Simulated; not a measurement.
# How the lattice of MgS takes up heat

MgS (space group F4̄3m, No. 216), a = 5.652 Å. The phonons behind the curve were computed with PBEsol from force constants that density-functional perturbation theory gave on 4 × 4 × 4 wavevectors, at the computed lattice constants.

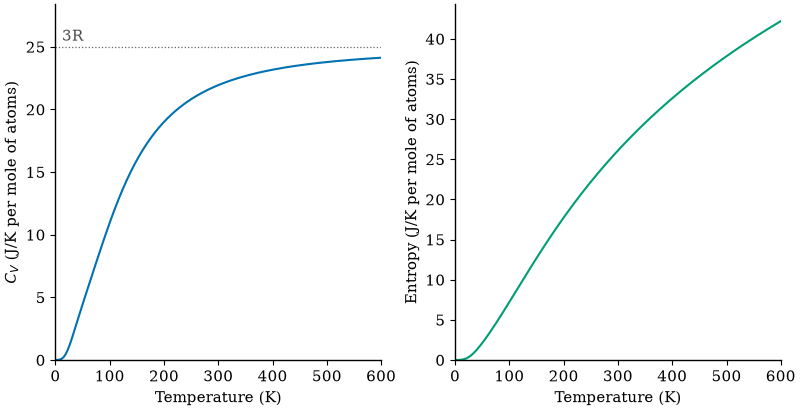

At 300 K the heat capacity is 21.9 J/K per mole of atoms, 88 % of the classical 3R = 24.9. It passes half of the classical value at 113 K. The highest phonon frequency is 422 cm⁻¹, which corresponds to 607 K: far below that temperature the stiffest modes are hardly excited. The vibrational entropy at 300 K is 26.1 J/K per mole of atoms. The calculation is harmonic and at constant volume, so a measured heat capacity at constant pressure lies somewhat higher at high temperature.

MgS normally takes another structure (Fm3̄m).

Cost of the run (DFPT phonons, PBEsol, MgS, 2 atoms, k-mesh 8×8×8, cutoff 420 eV, q-mesh 4×4×4): 85 s of wall time on 4 threads of AMD EPYC 7R43 (Zen 3), shared host.
